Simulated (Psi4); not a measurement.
# COF2 (carbonyl fluoride) at PBE0/aug-cc-pVDZ

What is the vertical singlet–triplet gap of COF2 (carbonyl fluoride) at PBE0/aug-cc-pVDZ? 

Program for the calculation: Psi4 1.11.

2 further runs of the same task are left out: 2 that didn't finish.

**What was measured.**

From NIST CCCBDB, for the gas: dipole moment 0.95 D.

The results are compared with them further down.

## 1. The system as given

The species is COF2 (4 atoms), meant as a singlet with charge 0. SMILES: `O=C(F)F`. Geometry: relaxed at PBE0-D4/def2-TZVP.

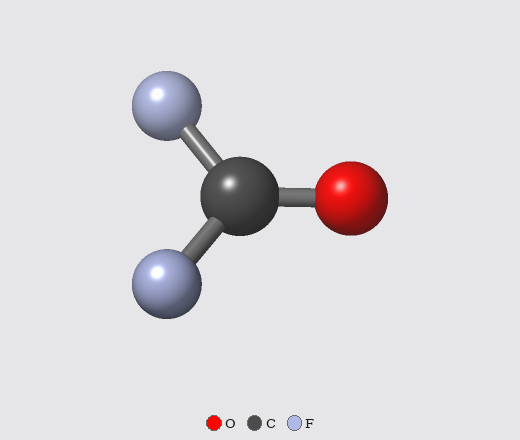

The structure, seen from a chosen angle (oxygen red, carbon dark grey, fluorine light blue).

## 2. Energy and forces at PBE0/aug-cc-pVDZ

input.dat

```
memory 2200 MB

molecule mol {
  O     -1.242660    -0.157400     0.153910
  C     -0.091830    -0.011630     0.011370
  F      0.845490    -0.826670     0.424670
  F      0.488990     0.995700    -0.589960
  symmetry c1
  no_reorient
  no_com
}

set globals {
  basis aug-cc-pVDZ
  puream true
  e_convergence 1e-09
  d_convergence 1e-08
  scf_type pk
  dft_radial_points 99
  dft_spherical_points 590
}

E, wfn = gradient('pbe0', return_wfn=True)
oeprop(wfn, 'WIBERG_LOWDIN_INDICES', 'QUADRUPOLE', 'MULLIKEN_CHARGES', title='PBE0')
```

The run is started by

```sh
$ psi4 input.dat output.dat -n 1
```

output.dat:

```text
[...]
  Running in c1 symmetry.
[...]
  Nuclear repulsion =  120.136422940772263
[...]
  Multiplicity = 1
[...]
  Nalpha       = 16
  Nbeta        = 16
[...]
    Number of basis functions: 92
[...]
   @RKS iter   1:  -312.60694680632992   -1.50320e-01   6.99748e-03 DIIS/ADIIS
[...]
   @RKS iter  11:  -312.75385610293102   -3.97904e-13   5.11605e-09 DIIS
[...]
  @RKS Final Energy:  -312.75385610293102
   => Energetics <=
    Nuclear Repulsion Energy =            120.1364229407722632
    One-Electron Energy =                -670.4839825755309448
    Two-Electron Energy =                 263.8233524916096826
    DFT Exchange-Correlation Energy =     -26.2296489597820148
    Empirical Dispersion Energy =           0.0000000000000000
    VV10 Nonlocal Energy =                  0.0000000000000000
    Total Energy =                       -312.7538561029310245
[...]
  -Total Gradient:
     Atom            X                  Y                   Z
    ------   -----------------  -----------------  -----------------
       1        0.014633751412     0.001853536927    -0.001812411439
       2       -0.003513602726    -0.000442688061     0.000433672629
       3       -0.006820736307     0.005747888507    -0.002903694540
       4       -0.004297846585    -0.007158549564     0.004282245617
[...]
 Multipole Moments:
 ------------------------------------------------------------------------------------
     Multipole            Electronic (a.u.)      Nuclear  (a.u.)        Total (a.u.)
 ------------------------------------------------------------------------------------
 L = 1.  Multiply by 2.5417464519 to convert [e a0] to [Debye]
 Dipole X            :         -2.4451420            2.8687176            0.4235756
 Dipole Y            :         -0.3097154            0.3633754            0.0536600
 Dipole Z            :          0.3030083           -0.3554764           -0.0524681
 Magnitude           :                                                    0.4301728
 L = 2.  Multiply by 1.3450342976 to convert [e a0^2] to [Debye ang]
 Quadrupole XX       :        -92.0551019           74.9563242          -17.0987777
 Quadrupole XY       :          1.0648316           -1.2045898           -0.1397582
[...]
  Mulliken Charges: (a.u.)
   Center  Symbol    Alpha    Beta     Spin     Total
       1     O     4.16536  4.16536  0.00000 -0.33072
       2     C     2.50455  2.50455  0.00000  0.99090
       3     F     4.66505  4.66505  0.00000 -0.33009
       4     F     4.66504  4.66504  0.00000 -0.33009
   Total alpha = 16.00000, Total beta = 16.00000, Total charge =  0.00000
  Wiberg Bond Indices using Orthogonal Lowdin Orbitals:
[...]
```

Wall time 43 s (1 thread of Intel Xeon at 2.50GHz (Skylake/Cascade Lake), shared host); peak memory 0.94 GiB.

## 3. The triplet: a single-point energy at UPBE0/aug-cc-pVDZ

cf2o.json

```json
{
 "schema_name": "qcschema_input",
 "schema_version": 1,
 "molecule": {
  "schema_name": "qcschema_molecule",
  "schema_version": 2,
  "symbols": ["O", "C", "F", "F"],
  "geometry": [-2.34828707, -0.29744289, 0.29084775, -0.17353355, -0.02197751, 0.02148619, 1.59774454, -1.5621799, 0.80250999, 0.92405718, 1.8816003, -1.11486282],
  "molecular_charge": 0,
  "molecular_multiplicity": 3,
  "fix_symmetry": "c1",
  "fix_com": true,
  "fix_orientation": true
 },
 "driver": "energy",
 "model": {
  "method": "pbe0",
  "basis": "aug-cc-pVDZ"
 },
 "keywords": {
  "reference": "uks",
  "puream": true,
  "e_convergence": 1e-09,
  "d_convergence": 1e-08,
  "scf_type": "pk",
  "dft_radial_points": 99,
  "dft_spherical_points": 590,
  "maxiter": 100
 }
}
```

The run is started by

```sh
$ psi4 --qcschema cf2o.json -n 1 --memory 2200MB
```

stdout:

```text
[...]
  Running in c1 symmetry.
[...]
  Nuclear repulsion =  120.136422958684221
[...]
  Multiplicity = 3
[...]
  Nalpha       = 17
  Nbeta        = 15
[...]
    Number of basis functions: 92
[...]
   @UKS iter   1:  -312.37971782555496    7.69087e-02   5.30516e-03 ADIIS/DIIS
[...]
   @UKS iter  14:  -312.50997098783165   -2.84217e-13   8.47111e-10 DIIS
[...]
   @S^2 Observed:                2.006081645E+00
[...]
    Orbital Energies [Eh]
    ---------------------
    Alpha Occupied:
       1A    -24.854570     2A    -24.854569     3A    -19.372661
       4A    -10.402350     5A     -1.368204     6A     -1.293249
       7A     -1.235436     8A     -0.714471     9A     -0.659770
      10A     -0.618710    11A     -0.611749    12A     -0.513789
      13A     -0.509955    14A     -0.493845    15A     -0.482223
      16A     -0.458929    17A     -0.133995
    Alpha Virtual:
      18A      0.000785    19A      0.052143    20A      0.052159
      21A      0.052834    22A      0.135650    23A      0.144877
      24A      0.158995    25A      0.162582    26A      0.192636
[...]
  @UKS Final Energy:  -312.50997098783165
   => Energetics <=
    Nuclear Repulsion Energy =            120.1364229586842214
    One-Electron Energy =                -670.4652966608028919
    Two-Electron Energy =                 264.0884378210768659
    DFT Exchange-Correlation Energy =     -26.2695351067897924
    Empirical Dispersion Energy =           0.0000000000000000
    VV10 Nonlocal Energy =                  0.0000000000000000
    Total Energy =                       -312.5099709878316503
[...]
 Multipole Moments:
 ------------------------------------------------------------------------------------
     Multipole            Electronic (a.u.)      Nuclear  (a.u.)        Total (a.u.)
 ------------------------------------------------------------------------------------
 L = 1.  Multiply by 2.5417464519 to convert [e a0] to [Debye]
 Dipole X            :         -3.0701299            2.8687176           -0.2014123
 Dipole Y            :         -0.3888808            0.3633754           -0.0255054
 Dipole Z            :          0.3804201           -0.3554763            0.0249437
 Magnitude           :                                                    0.2045474
[...]
```

The result, in JSON:

```text
{
 "driver": "energy",
 "model": {
  "method": "pbe0",
  "basis": "aug-cc-pVDZ"
 },
 "success": true,
 "return_result": -312.50997098783165,
 "properties": {
  "calcinfo_nbasis": 92,
  "calcinfo_nmo": 92,
  "calcinfo_nalpha": 17,
  "calcinfo_nbeta": 15,
  "calcinfo_natom": 4,
  "nuclear_repulsion_energy": 120.13642295868422,
  "return_energy": -312.50997098783165,
  "scf_one_electron_energy": -670.4652966608029,
  "scf_two_electron_energy": 264.08843782107687,
  "scf_xc_energy": -26.269535106789792,
  "scf_dipole_moment": [-0.20141230584638636, -0.02550537768335781, 0.024943733454776296],
  "scf_total_energy": -312.50997098783165,
  "scf_iterations": 14
 }
}
```

Run time: 42 s. Hardware: 1 thread of Intel Xeon at 2.50GHz (Skylake/Cascade Lake), shared host; peak memory 0.94 GiB.

## 4. Results

Level: PBE0/aug-cc-pVDZ.

```
                                        quantity          value
                           singlet: total energy  -312.75386 Eh
                          singlet: dipole moment         1.09 D
                            singlet: HOMO energy      -10.40 eV
                            singlet: LUMO energy       -0.51 eV
                          singlet: HOMO–LUMO gap        9.89 eV
               singlet: largest force on an atom     0.764 eV/Å
                           triplet: total energy  -312.50997 Eh
                          triplet: dipole moment         0.52 D
     triplet: HOMO energy (highest over α and β)       -3.65 eV
                                   triplet: ⟨S²⟩          2.006
vertical energy of the triplet above the singlet       6.636 eV
```

**Reading.** At this shape the triplet lies 6.64 eV (640 kJ/mol) above the singlet. The largest force (singlet) is 0.76 eV/Å: the shape isn't a stationary point for this species at this level. Mulliken charges (singlet) run from -0.33 on O1 to +0.99 on C2; in a basis this large or diffuse they mean little. At PBE0/aug-cc-pVDZ: The measured dipole moment is 0.95 D (NIST CCCBDB); the computed value is 0.14 D (15 %) too high.
